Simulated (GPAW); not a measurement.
# Band structure of WS₂

Tungstenite (WS₂) (space group R3m, No. 160), a = 3.158 Å and c = 18.490 Å. The plot shows bands calculated in GPAW with the LDA functional (a plane-wave cutoff of 450 eV). Dots are the computed points. Zero is the top of the valence band.

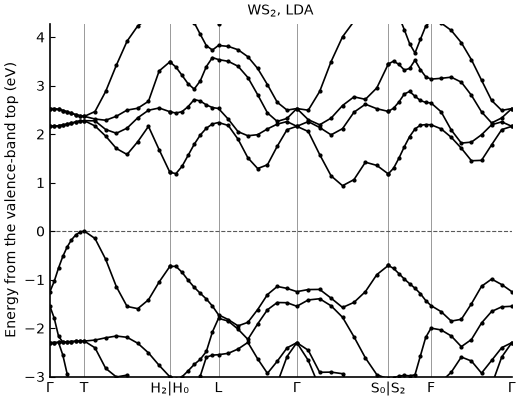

## Exercises

1. Where on the path does the valence band peak?
2. Where is the bottom of the conduction band?
3. Is the gap on this path direct, and how large is it?

## Answers

1. At T.
2. Between Γ and S₀ (about 50 % of the way from Γ).
3. Indirect, 0.94 eV; the smallest vertical gap is 1.89 eV.

Gaps from LDA tend to fall short of measured ones, often by a third or more. Spin–orbit coupling is left out; with W in the crystal it would split and shift some of these bands, gaps included.

Measured cost of this study's runs, whether or not they are used above (GPAW, LDA, WS2, 3 atoms, cutoff 450 eV), all on 4 MPI ranks of Intel Xeon 6975P-C (Granite Rapids), shared host:

| run | k-mesh | wall time |
| --- | --- | --- |
| SCF | 8×8×8 | 11 s |
| bands | – | 8.7 s |

Each time is that of one step. Some steps read the files of earlier runs, which need not all be listed here.
